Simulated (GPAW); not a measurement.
# Bands by layer and vacuum level of monolayer T-PbI2

How far below the vacuum do the levels of monolayer T-PbI2 lie, and where along the normal do they sit? Spin–orbit coupling is left out of the bands unless a step names it.

Program: GPAW 26.7.0. Level of theory: DFT, PBEsol, PAW datasets of GPAW, plane waves, scalar-relativistic. Results are calculated unless marked as measured.

### Step 1. Starting point

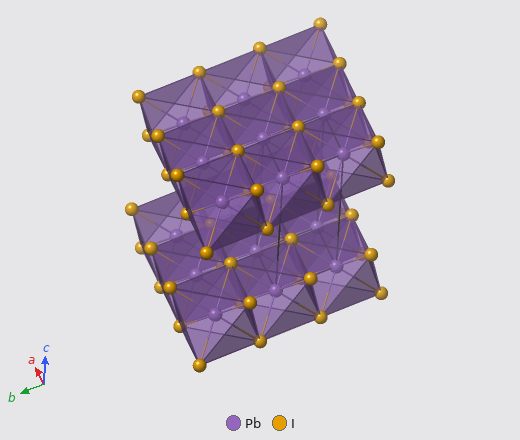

The starting structure, seen from a free direction (lead purple, iodine orange). 2×2×1 cells are drawn. Some periodic images of atoms are drawn too.

Coordinates:

```xyz
3
Lattice="4.5550 0.0000 0.0000 -2.2775 3.9447 0.0000 0.0000 0.0000 6.9770" Properties=species:S:1:pos:R:3 pbc="T T T"
Pb    0.0000    0.0000    0.0000
I     2.2775    1.3149    5.1281
I     0.0000    2.6298    1.8489
```

### Step 2. The crystal that the slab is cut from

The crystal itself, as given and without relaxation, is the reference for what the surface changes.

File run.py:

```python
import json
import numpy as np
from ase import Atoms
from ase.parallel import paropen
from gpaw import GPAW, PW, FermiDirac, Mixer, MixerDif, setup_paths

setup_paths.insert(0, '.')
atoms = Atoms(['Pb', 'I', 'I'],
              cell=[[4.555, 0.0, 0.0], [-2.2775, 3.944746, 0.0], [0.0, 0.0, 6.977]],
              scaled_positions=[[0.0, 0.0, 0.0], [0.666667, 0.333333, 0.735], [0.333333, 0.666667, 0.265]],
              pbc=(True, True, True))
params = dict(mode=PW(420),
              xc='PBEsol',
              kpts={'size': (6, 6, 4), 'gamma': True},
              occupations=FermiDirac(0.02),
              nbands=-4,
              maxiter=200,
              txt='gs.txt')
atoms.calc = calc = GPAW(**params)
atoms.get_potential_energy()
ef = calc.get_fermi_level()
nk, ns = len(calc.get_ibz_k_points()), calc.get_number_of_spins()
out = dict(free=atoms.get_potential_energy(force_consistent=True), ef=ef, nel=calc.get_number_of_electrons(), cell=atoms.cell[:], frac=atoms.get_scaled_positions(wrap=False),
           eig=[[calc.get_eigenvalues(k, s) for k in range(nk)] for s in range(ns)], forces=atoms.get_forces(apply_constraint=False))
with paropen('out.json', 'w') as f:
    json.dump(out, f, default=lambda a: a.tolist())
```

Command:

```
$ gpaw-setup -f PBEsol Pb > setup.log
$ gpaw-setup -f PBEsol I > setup.log
$ OMP_NUM_THREADS=1 mpirun -n 4 gpaw python run.py > run.log
```

Numbers of over 12 decimals in the logs are rounded to 6 here.

The program printed:

```text
__  _  _
 | _ |_)|_||  |
 |__||  | ||/\| - 26.7.0

units:  Angstrom and eV
cores:  4
OpenMP: True

Versions:

Paths:

Git-hashes:

OMP_NUM_THREADS: 1

Environment variables:
  GPAW_CPUPY:          False
  GPAW_DEBUG:          False
  GPAW_MPI_BACKEND:    cgpaw
  GPAW_MPI_OPTIONS:    None
  GPAW_NO_C_EXTENSION: False
  GPAW_NO_GPU_MPI:     False
  GPAW_TRACE:          False
  GPAW_USE_GPUS:       False

Input parameters:
  mode=PW(ecut=420.0),
  kpts=MonkhorstPack(size=(6, 6, 4), gamma=True),
  maxiter=200,
  nbands=-4,
  occupations=Occupations(name='fermi-dirac', width=0.02, fixmagmom=False),
  xc=XC(name='PBEsol')

Diagonalizing LCAO Hamiltonian
Converting LCAO to pw mode

             I

         I

       Pb

Atoms  # Å, Bohr magnetons
|   | symbol |         x |        y |        z |    initial magnetic moments |
|---|--------|-----------|----------|----------|-----------------------------|
| 0 |     Pb |  0.000000 | 0.000000 | 0.000000 | ( 0.0000,  0.0000,  0.0000) |
| 1 |      I |  2.277502 | 1.314914 | 5.128095 | ( 0.0000,  0.0000,  0.0000) |
| 2 |      I | -0.000002 | 2.629832 | 1.848905 | ( 0.0000,  0.0000,  0.0000) |

Unit cell  # Å
| periodic |         x |        y |        z |  lengths |     angles |
|----------|-----------|----------|----------|----------|------------|
|      yes |  4.555000 | 0.000000 | 0.000000 | 4.555000 |  90.000000 |
|      yes | -2.277500 | 3.944746 | 0.000000 | 4.555000 |  90.000000 |
|      yes |  0.000000 | 0.000000 | 6.977000 | 6.977000 | 119.999998 |

Number of symmetries: 2
Symmetry operations  # r_c * U_cc + t_c -> r_c
|   | kind |            matrix            |
|---|------|------------------------------|
| 0 |  E   |  1, 0, 0,  0, 1, 0,  0, 0, 1 |
| 1 |  i   | -1, 0, 0,  0,-1, 0,  0, 0,-1 |

BZ-sampling:
  Number of BZ points: 144
  Number of IBZ points: 76

  Monkhorst-Pack size: [6, 6, 4]
  Monkhorst-Pack shift: [0.083333, 0.083333, 0.125]

K-points  # in reciprocal-cell coordinates
|     |                                coordinates |     weight |
|-----|--------------------------------------------|------------|
|   0 | (  0.00000000,   0.00000000,   0.00000000) | 0.00694444 |
|   1 | (  0.00000000,   0.00000000,   0.25000000) | 0.01388889 |
|   2 | (  0.00000000,   0.00000000,   0.50000000) | 0.00694444 |
|   3 | (  0.00000000,   0.16666667,  -0.25000000) | 0.01388889 |
|   4 | (  0.00000000,   0.16666667,   0.00000000) | 0.01388889 |
|   5 | (  0.00000000,   0.16666667,   0.25000000) | 0.01388889 |
|   6 | (  0.00000000,   0.16666667,   0.50000000) | 0.01388889 |
|   7 | (  0.00000000,   0.33333333,  -0.25000000) | 0.01388889 |
|   8 | (  0.00000000,   0.33333333,   0.00000000) | 0.01388889 |
|   9 | (  0.00000000,   0.33333333,   0.25000000) | 0.01388889 |
| ... |                                            |            |
|  75 | (  0.50000000,   0.50000000,   0.50000000) | 0.00694444 |

Plane wave coefficients: 2464
Cutoff: 420.0 eV

Spin-components: 1 (collinear spins)
Bands:           18
Projectors:      16
Spin-degeneracy: 2
Datatype:        complex128

  Storage: CPU
  Wave functions: 53_691_264 bytes (13_422_816 per core)
  Projectors: 68_605_504 bytes (17_151_376 per core)

Parallelization:
  kpt:    4
  domain: 1
  band:   1

Density:
  Valence electrons: 28.0
  Components: 1
  Grid points: [24 24 35]
  Charge: 0.0  # |e|

Potential:
  Grid points: [24 24 35]

species:
  Pb:
    name:    Lead
    Z:       82.0
    valence: 14
    core:    68
    charge:  0.0  # [|e|]
    compensation charges:
      type: gauss
      rc: 0.38  # [Å]
      lmax: 2
    cutoffs:
      filter: 2.36  # [Å]
      core: 2.43  # [Å]
    projectors
    | kind |    occ | energy [eV] | rcut [Å] |
    |------|--------|-------------|----------|
    |   6s |  2.000 |     -12.024 |    1.259 |
    |   6p |  2.000 |      -3.525 |    1.275 |
    |   5d | 10.000 |     -21.194 |    1.217 |
    |    s |        |      15.187 |    1.259 |
    |    p |        |      23.686 |    1.275 |
    |    d |        |       6.017 |    1.217 |

    Using partial waves for Pb as LCAO basis

  I:
    name:    Iodine
    Z:       53.0
    valence: 7
    core:    46
    charge:  0.0  # [|e|]
    compensation charges:
      type: gauss
      rc: 0.37  # [Å]
      lmax: 2
    cutoffs:
      filter: 2.06  # [Å]
      core: 2.90  # [Å]
    projectors
    | kind |    occ | energy [eV] | rcut [Å] |
    |------|--------|-------------|----------|
    |   5s |  2.000 |     -17.423 |    1.164 |
    |   5p |  5.000 |      -7.100 |    1.164 |
    |    s |        |       9.788 |    1.164 |
    |    p |        |      20.112 |    1.164 |
    |    d |        |       0.000 |    1.164 |

    Using partial waves for I as LCAO basis

Reference energy: -954042.994827  # eV

eigensolver:
  PPCG
  Converge bands: occupied
  niter=2

density mixing:
  MSR1-Mixer
  Pratt-step length: 0.05
  Maximum mixing coefficient: 0.75
  Old densities: 10
  SVD Regularization: 0.005
  Good broyden scale: 1.0
  Trust region scale: 1.0
  Backstep threshold: 4.0
  History deletion threshold: 6.0
  Fourier metric: weight=20.0, sigma=0.015

occupation numbers:
  Fermi-Dirac:
    width: 0.0200  # eV

poisson solver:
  ecut: 3360.0  # eV

xc functional:
  name: PBEsol with 2 nearest neighbor stencil

Initialization done in: 2.295 s

convergence criteria:
- Maximum [total energy] change in last 3 cyles: 0.0005 eV / valence electron
- Maximum integral of absolute [dens]ity change: 0.0001 electrons / valence electron
- Maximum integral of absolute [eigenst]ate change: 4e-08 eV^2 / valence electron
maximum number of iterations: 200

SCF iterations
|iter     |     time |      energy | eigst |  dens |
|---------|----------|-------------|-------|-------|
|iter:   1|       0s |   -9.622387 | -0.25 |       |
|iter:   2|       1s |   -9.586404 | -2.11 | -1.41 |
|iter:   3|       3s |   -9.473588 | -1.93 | -1.46 |
|iter:   4|       5s |   -9.470893 | -3.04 | -1.93 |
|iter:   5|       7s |   -9.471268c| -4.60 | -2.45 |
|iter:   6|       8s |   -9.471278c| -5.85 | -3.42 |
|iter:   7|      10s |   -9.471280c| -6.89 | -3.89 |
|iter:   8|      12s |   -9.471280c| -7.70c| -4.35c|

Converged in 8 steps
SCF loop duration: 13.839 s (1.730 s/step)
Energy contributions relative to reference atoms: (reference = -954042.994827)

Energy contributions:
  Kinetic:          19.907067
  Coulomb:         -20.720315
  Zero:             -0.023566
  External:          0.000000
  Xc:               -8.634466
  Entropy:          -0.000000
  Spinorbit:         0.000000
  ----------------------------
  Free energy:      -9.471280
  Extrapolated:     -9.471280

dipole moment: (-9.650346, -16.714891, -29.563322)  # |e|*Ang

Fermi level: 3.897
Eigenvalues  # (at kpt = [0.000, 0.000, 0.000])
| band index |      eig [eV] | occ [0-2] |
|------------|---------------|-----------|
|          0 |       -13.466 |     2.000 |
|        ... |               |           |
|          6 |        -8.915 |     2.000 |
|          7 |        -4.296 |     2.000 |
|          8 |         1.406 |     2.000 |
|          9 |         1.540 |     2.000 |
|         10 |         1.540 |     2.000 |
|         11 |         1.638 |     2.000 |
|         12 |         1.638 |     2.000 |
|         13 |         1.858 |     2.000 |
|         14 |         4.937 |     0.000 |
|         15 |         5.880 |     0.000 |
|         16 |         5.880 |     0.000 |
|         17 |         8.853 |     0.000 |

Gap: 2.099 eV
Transition (v -> c):
  (s=0, k=2, n=13, [0.00, 0.00, 0.50]) -> (s=0, k=2, n=14, [0.00, 0.00, 0.50])
No difference between direct/indirect transitions

Forces  # eV/Ang
|        x |        y |        z |
|----------|----------|----------|
|  0.00000 |  0.00000 |  0.00000 |  # Pb   0
| -0.00001 |  0.00001 | -0.00451 |  # I    1
|  0.00001 | -0.00001 |  0.00451 |  # I    2

Force computation time: 0.109  # s
```

The job ended after 19 s (4 MPI ranks of Intel Xeon Platinum 8259CL at 2.50GHz (Skylake/Cascade Lake), shared host; 73 s of CPU time).

Numbers from this step:

```
free energy       : -9.471 eV
Fermi energy      : 3.897 eV
gap on the k-mesh : 2.099 eV
```

At this level the gap is 2.10 eV on the k-mesh of the self-consistent run, which can miss the band edges.

### Step 3. Relaxation

System of this step: PbI2. The cell holds 3 atoms: 2 I and 1 Pb. Its edges and angles: a = 4.555 Å, b = 4.555 Å, c = 18.698 Å, α = 90.0°, β = 90.0°, γ = 120.0°. It derives from PbI2. How the cell was made: sheets cut from a layered crystal; 1 sheet. Regions: L1, 1 atom (1 I); L2, 1 atom (1 Pb); L3, 1 atom (1 I). Vacuum lies along c.

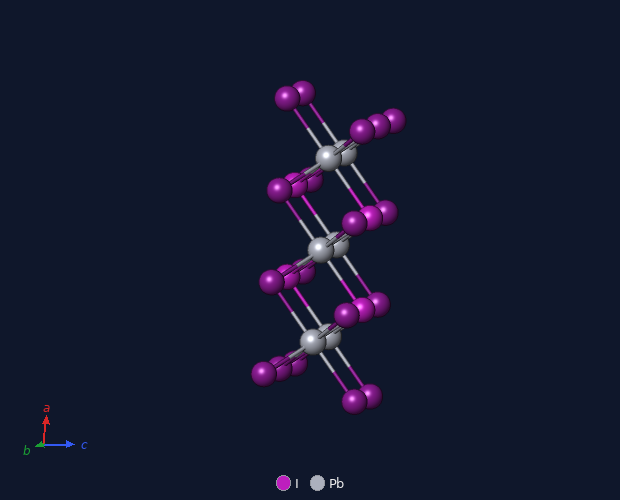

The cell of this step (iodine pink, lead light grey). 2×1×1 cells are drawn. Some periodic images of atoms are drawn too.

Levels and vacuum steps follow bond lengths, so the atoms are relaxed first.

File run.py:

```python
import json
import numpy as np
from ase import Atoms
from ase.parallel import paropen
from gpaw import GPAW, PW, FermiDirac, Mixer, MixerDif, setup_paths
from ase.constraints import FixAtoms
from ase.optimize import BFGS

setup_paths.insert(0, '.')
atoms = Atoms(['I', 'Pb', 'I'],
              cell=[[4.555, 0.0, 0.0], [-2.2775, 3.944746, 0.0], [0.0, 0.0, 18.69781]],
              scaled_positions=[[0.333333, 0.666667, 0.598884], [0.0, 0.0, 0.5], [0.666667, 0.333333, 0.401116]],
              pbc=(True, True, True))
params = dict(mode=PW(420),
              xc='PBEsol',
              kpts={'size': (6, 6, 1), 'gamma': True},
              occupations=FermiDirac(0.02),
              nbands=-8,
              maxiter=200,
              txt='gs.txt',
              mixer=Mixer(0.05, 8, 80))
atoms.calc = calc = GPAW(**params)
opt = BFGS(atoms, trajectory='relax.traj', logfile='relax.log')
done = opt.run(fmax=0.03, steps=45)
atoms.get_potential_energy()
ef = calc.get_fermi_level()
nk, ns = len(calc.get_ibz_k_points()), calc.get_number_of_spins()
out = dict(free=atoms.get_potential_energy(force_consistent=True), ef=ef, nel=calc.get_number_of_electrons(), cell=atoms.cell[:], frac=atoms.get_scaled_positions(wrap=False),
           eig=[[calc.get_eigenvalues(k, s) for k in range(nk)] for s in range(ns)], forces=atoms.get_forces(apply_constraint=False), done=bool(done))
out['v'] = calc.get_electrostatic_potential().mean(axis=(0, 1))
with paropen('out.json', 'w') as f:
    json.dump(out, f, default=lambda a: a.tolist())
```

Command:

```
$ gpaw-setup -f PBEsol I > setup.log
$ gpaw-setup -f PBEsol Pb > setup.log
$ OMP_NUM_THREADS=1 mpirun -n 4 gpaw python run.py > run.log
```

The program printed:

```text
__  _  _
 | _ |_)|_||  |
 |__||  | ||/\| - 26.7.0

units:  Angstrom and eV
cores:  4
OpenMP: True

Versions:

Paths:

Git-hashes:

OMP_NUM_THREADS: 1

Environment variables:
  GPAW_CPUPY:          False
  GPAW_DEBUG:          False
  GPAW_MPI_BACKEND:    cgpaw
  GPAW_MPI_OPTIONS:    None
  GPAW_NO_C_EXTENSION: False
  GPAW_NO_GPU_MPI:     False
  GPAW_TRACE:          False
  GPAW_USE_GPUS:       False

Input parameters:
  mode=PW(ecut=420.0),
  kpts=MonkhorstPack(size=(6, 6, 1), gamma=True),
  maxiter=200,
  mixer=Pulay(name='pulay', nmaxold=8, beta=0.05, weight=80, sigma=0.015, g_ss=None),
  nbands=-8,
  occupations=Occupations(name='fermi-dirac', width=0.02, fixmagmom=False),
  xc=XC(name='PBEsol')

Diagonalizing LCAO Hamiltonian
Converting LCAO to pw mode

         I

       Pb

             I

Atoms  # Å, Bohr magnetons
|   | symbol |         x |        y |         z |    initial magnetic moments |
|---|--------|-----------|----------|-----------|-----------------------------|
| 0 |      I | -0.000002 | 2.629832 | 11.197819 | ( 0.0000,  0.0000,  0.0000) |
| 1 |     Pb |  0.000000 | 0.000000 |  9.348905 | ( 0.0000,  0.0000,  0.0000) |
| 2 |      I |  2.277502 | 1.314914 |  7.499991 | ( 0.0000,  0.0000,  0.0000) |

Unit cell  # Å
| periodic |         x |        y |         z |   lengths |     angles |
|----------|-----------|----------|-----------|-----------|------------|
|      yes |  4.555000 | 0.000000 |  0.000000 |  4.555000 |  90.000000 |
|      yes | -2.277500 | 3.944746 |  0.000000 |  4.555000 |  90.000000 |
|      yes |  0.000000 | 0.000000 | 18.697810 | 18.697810 | 119.999998 |

Number of symmetries: 2
Symmetry operations  # r_c * U_cc + t_c -> r_c
|   | kind |            matrix            |
|---|------|------------------------------|
| 0 |  E   |  1, 0, 0,  0, 1, 0,  0, 0, 1 |
| 1 |  i   | -1, 0, 0,  0,-1, 0,  0, 0,-1 |

BZ-sampling:
  Number of BZ points: 36
  Number of IBZ points: 20

  Monkhorst-Pack size: [6, 6, 1]
  Monkhorst-Pack shift: [0.083333, 0.083333, 0.0]

K-points  # in reciprocal-cell coordinates
|     |                                coordinates |     weight |
|-----|--------------------------------------------|------------|
|   0 | (  0.00000000,   0.00000000,   0.00000000) | 0.02777778 |
|   1 | (  0.00000000,   0.16666667,   0.00000000) | 0.05555556 |
|   2 | (  0.00000000,   0.33333333,   0.00000000) | 0.05555556 |
|   3 | (  0.00000000,   0.50000000,   0.00000000) | 0.02777778 |
|   4 | (  0.16666667,  -0.33333333,   0.00000000) | 0.05555556 |
|   5 | (  0.16666667,  -0.16666667,   0.00000000) | 0.05555556 |
|   6 | (  0.16666667,   0.00000000,   0.00000000) | 0.05555556 |
|   7 | (  0.16666667,   0.16666667,   0.00000000) | 0.05555556 |
|   8 | (  0.16666667,   0.33333333,   0.00000000) | 0.05555556 |
|   9 | (  0.16666667,   0.50000000,   0.00000000) | 0.05555556 |
| ... |                                            |            |
|  19 | (  0.50000000,   0.50000000,   0.00000000) | 0.02777778 |

Plane wave coefficients: 6621
Cutoff: 420.0 eV

Spin-components: 1 (collinear spins)
Bands:           22
Projectors:      16
Spin-degeneracy: 2
Datatype:        complex128

  Storage: CPU
  Wave functions: 46_611_840 bytes (11_652_960 per core)
  Projectors: 48_730_560 bytes (12_182_640 per core)

Parallelization:
  kpt:    4
  domain: 1
  band:   1

Density:
  Valence electrons: 28.0
  Components: 1
  Grid points: [24 24 90]
  Charge: 0.0  # |e|

Potential:
  Grid points: [24 24 90]

species:
  I:
    name:    Iodine
    Z:       53.0
    valence: 7
    core:    46
    charge:  0.0  # [|e|]
    compensation charges:
      type: gauss
      rc: 0.37  # [Å]
      lmax: 2
    cutoffs:
      filter: 2.06  # [Å]
      core: 2.90  # [Å]
    projectors
    | kind |    occ | energy [eV] | rcut [Å] |
    |------|--------|-------------|----------|
    |   5s |  2.000 |     -17.423 |    1.164 |
    |   5p |  5.000 |      -7.100 |    1.164 |
    |    s |        |       9.788 |    1.164 |
    |    p |        |      20.112 |    1.164 |
    |    d |        |       0.000 |    1.164 |

    Using partial waves for I as LCAO basis

  Pb:
    name:    Lead
    Z:       82.0
    valence: 14
    core:    68
    charge:  0.0  # [|e|]
    compensation charges:
      type: gauss
      rc: 0.38  # [Å]
      lmax: 2
    cutoffs:
      filter: 2.36  # [Å]
      core: 2.43  # [Å]
    projectors
    | kind |    occ | energy [eV] | rcut [Å] |
    |------|--------|-------------|----------|
    |   6s |  2.000 |     -12.024 |    1.259 |
    |   6p |  2.000 |      -3.525 |    1.275 |
    |   5d | 10.000 |     -21.194 |    1.217 |
    |    s |        |      15.187 |    1.259 |
    |    p |        |      23.686 |    1.275 |
    |    d |        |       6.017 |    1.217 |

    Using partial waves for Pb as LCAO basis

Reference energy: -954042.994827  # eV

eigensolver:
  PPCG
  Converge bands: occupied
  niter=2

density mixing:
  Pulay-Mixer
  Linear mixing parameters: 0.05
  Old densities: 8
  Fourier metric: weight=80, sigma=0.015

occupation numbers:
  Fermi-Dirac:
    width: 0.0200  # eV

poisson solver:
  ecut: 3360.0  # eV

xc functional:
  name: PBEsol with 2 nearest neighbor stencil

Initialization done in: 3.023 s

convergence criteria:
- Maximum [total energy] change in last 3 cyles: 0.0005 eV / valence electron
- Maximum integral of absolute [dens]ity change: 0.0001 electrons / valence electron
- Maximum integral of absolute [eigenst]ate change: 4e-08 eV^2 / valence electron
maximum number of iterations: 200

SCF iterations
|iter     |     time |      energy | eigst |  dens |
|---------|----------|-------------|-------|-------|
|iter:   1|       0s |   -9.590729 | -0.27 |       |
|iter:   2|       2s |   -9.553251 | -2.16 | -1.40 |
|iter:   3|       3s |   -9.442792 | -2.24 | -1.45 |
|iter:   4|       5s |   -9.439484 | -2.87 | -1.68 |
|iter:   5|       6s |   -9.433741c| -3.67 | -1.78 |
|iter:   6|       8s |   -9.440233c| -3.57 | -2.14 |
|iter:   7|       9s |   -9.433731c| -3.51 | -2.20 |
|iter:   8|      11s |   -9.433899c| -5.18 | -3.00 |
|iter:   9|      12s |   -9.433648c| -5.56 | -2.86 |
|iter:  10|      14s |   -9.433647c| -6.66 | -3.65 |
|iter:  11|      15s |   -9.433640c| -6.07 | -3.64 |
|iter:  12|      17s |   -9.433640c| -7.61c| -4.08c|

Converged in 12 steps
SCF loop duration: 17.563 s (1.464 s/step)
Energy contributions relative to reference atoms: (reference = -954042.994827)

Energy contributions:
  Kinetic:          19.917478
  Coulomb:         -20.875494
  Zero:             -0.024019
  External:          0.000000
  Xc:               -8.451605
  Entropy:           0.000000
  Spinorbit:         0.000000
  ----------------------------
  Free energy:      -9.433640
  Extrapolated:     -9.433640

dipole moment: (-9.650782, -16.715646, 0.000178)  # |e|*Ang

Fermi level: -1.502
Eigenvalues  # (at kpt = [0.000, 0.000, 0.000])
| band index |      eig [eV] | occ [0-2] |
|------------|---------------|-----------|
|          0 |       -18.918 |     2.000 |
|        ... |               |           |
|          6 |       -14.451 |     2.000 |
|          7 |        -9.633 |     2.000 |
|          8 |        -4.194 |     2.000 |
|          9 |        -3.949 |     2.000 |
|         10 |        -3.949 |     2.000 |
|         11 |        -3.692 |     2.000 |
|         12 |        -3.692 |     2.000 |
|         13 |        -3.475 |     2.000 |
|         14 |        -0.667 |     0.000 |
|         15 |         0.349 |     0.000 |
|         16 |         0.349 |     0.000 |
|         17 |         2.625 |     0.000 |
|         18 |         2.961 |     0.000 |
|         19 |         3.560 |     0.000 |
|         20 |         4.110 |     0.000 |
|         21 |         4.747 |     0.000 |

Gap: 2.437 eV
Transition (v -> c):
  (s=0, k=5, n=13, [0.17, -0.17, 0.00]) -> (s=0, k=0, n=14, [0.00, 0.00, 0.00])
Direct/indirect transitions are different
Direct gap: 2.807 eV
Transition at: (s=0, k=0, n=13, [0.00, 0.00, 0.00])

Forces  # eV/Ang
|        x |        y |        z |
|----------|----------|----------|
|  0.00000 | -0.00001 |  0.00620 |  # I    0
|  0.00000 |  0.00000 |  0.00000 |  # Pb   1
| -0.00000 |  0.00001 | -0.00620 |  # I    2

Force computation time: 0.130  # s
```

Wall time 23 s (4 MPI ranks).

Hardly anything moved in the relaxation; the energy changed by under 0.2 meV an atom.

Numbers from this step:

- free energy: -9.434 eV
- Fermi energy: -1.502 eV
- gap on the k-mesh: 2.437 eV
- ionisation potential, upper face: 6.352 eV
- upper vacuum level less the lowest empty level (Kohn–Sham affinity): 3.915 eV
- ionisation potential, lower face: 6.352 eV

(Continued in part 2 of 2.)

[Logs are printed without paths, hosts, clocks, repeated set-up lines and the standing remarks that a program may print on its own settings, such as how far it seeks lower states.]

[Hosts, paths, dates, database ids (printed as entryN), source tags and the programs' standing remarks are cut or masked in the printed files.]

[Maps of the electrostatic potential energy from the unnamed code leave out the sawtooth potential of an applied field or a dipole correction, so their vacuum need not be flat; work functions include it.]
